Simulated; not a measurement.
**H2Cl (doublet): trial inputs and their diagnosis at distance H1–H2 along a hydrogen transfer = 0.828 Å**

2 inputs are run for H2Cl (doublet) as typed; the log has to tell whether the result can be used and what must change.

Computed with an electronic-structure code, Gaussian basis. Level: the settings change from run to run.

### 1 What is computed

The geometry derives from fragments relaxed apart (PBE0/def2-TZVP) and kept rigid, so it is no stationary point. A hydrogen atom is moved between rigid fragments.

3 atoms, charge 0, spin multiplicity 2.

Atoms are counted from 1 here; the program's logs count them from 0.

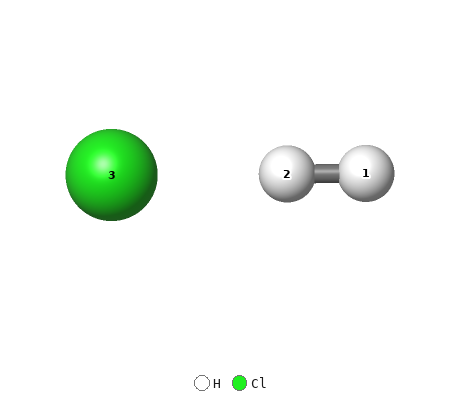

The geometry (hydrogen white, chlorine green); atoms are numbered from 1 in the order of the file.

### 2 Attempt 1

The input, in.yaml:

```yaml
crystal:
  periodic: [false, false, false]
  atoms:
    - {symbol: H, position_ang: [0.000000, 0.000000, -1.168667]}
    - {symbol: H, position_ang: [0.000000, 0.000000, -0.340667]}
    - {symbol: Cl, position_ang: [0.000000, 0.000000, 1.509333]}
basis:
  gaussian: {orbitals: def2-TZVP}
magnetization: {spin_polarized: false, initial_magnetization: 1}
correlation: {method: fic_mrcisd_q, electrons: all, active_space: {window: {electrons: 3, orbitals: 3}, states: [{multiplicity: 2, weights: [1, 1]}], root: 5}}
```

The run is started by

```console
$ dft run in.yaml --threads 1 --pin off --events-out ev --progress --plain --max-ram 2393MiB
```

Log:

```text
Error: the active space averages no state 5, counted from zero
```

It took 0.03 s on 1 thread of Intel Xeon 6975P-C, shared host.

**Diagnosis.** The run was refused. The root asked for lies beyond the states averaged. Cure: average more states or name a lower root.

### 3 Attempt 2

The input, in.yaml:

```yaml
crystal:
  periodic: [false, false, false]
  atoms:
    - {symbol: H, position_ang: [0.000000, 0.000000, -2.208430]}
    - {symbol: H, position_ang: [0.000000, 0.000000, -0.643758]}
    - {symbol: Cl, position_ang: [0.000000, 0.000000, 2.852187]}
basis:
  gaussian: {orbitals: "6-31++G**"}
magnetization: {spin_polarized: false, initial_magnetization: 1}
correlation: {method: sc_nevpt2, electrons: all, active_space: {window: {electrons: 3, orbitals: 8}}}
```

Same command.

Log (excerpt; [...] marks lines left out):

```text
Functional definition: HF
  name "HF"
  cite "Fock, Z. Phys. 61, 126 (1930) doi:10.1007/BF01340294"
  parent pbe
[...]
305 factors; integrals over basis functions are off by at most 7.2e-4 eV
[...]
mean field -12529.07584898 eV, -460.4350449373 hartree, gradient 6.0e-7 eV, S^2 0.750000; 7 other end points of the search recorded, 0 dependent functions left out
reference -12529.07584898 eV, -460.4350449373 hartree; 10, 9 occupied and 25, 26 virtual orbitals, 305 factors
state -12530.71972558 eV, -460.4954562883 hartree
state -12530.71972558 eV, -460.4954562883 hartree; corrected -12534.00439680 eV, -460.6161657290 hartree
Total energy: -12534.00439680 eV, -460.6161657290 hartree
```

It took 3.4 s on 1 thread of Intel Xeon 6975P-C, shared host.

What is wrong: The run converged, which proves nothing about the input. The coordinates are scaled by the bohr-ångström factor. The shortest distance is 1.56 Å, against 0.83 Å in the geometry of step 1. Its energy belongs to another geometry. Cure: restore the coordinates in ångström.

### 4 Summary

| attempt | level | ended | cause | time |
| --- | --- | --- | --- | --- |
| 1 | MRCISD+Q(3,3)/def2-TZVP | refused | the root asked for lies beyond the states averaged | 0.03 s |
| 2 | NEVPT2(3,8)/6-31++G** | converged | the coordinates are scaled by the bohr-ångström factor | 3.4 s |

1 refused, 1 converged. The input that converges on a wrong geometry or spin is the dangerous one: no error points at it, so geometry and ⟨S²⟩ have to be checked.
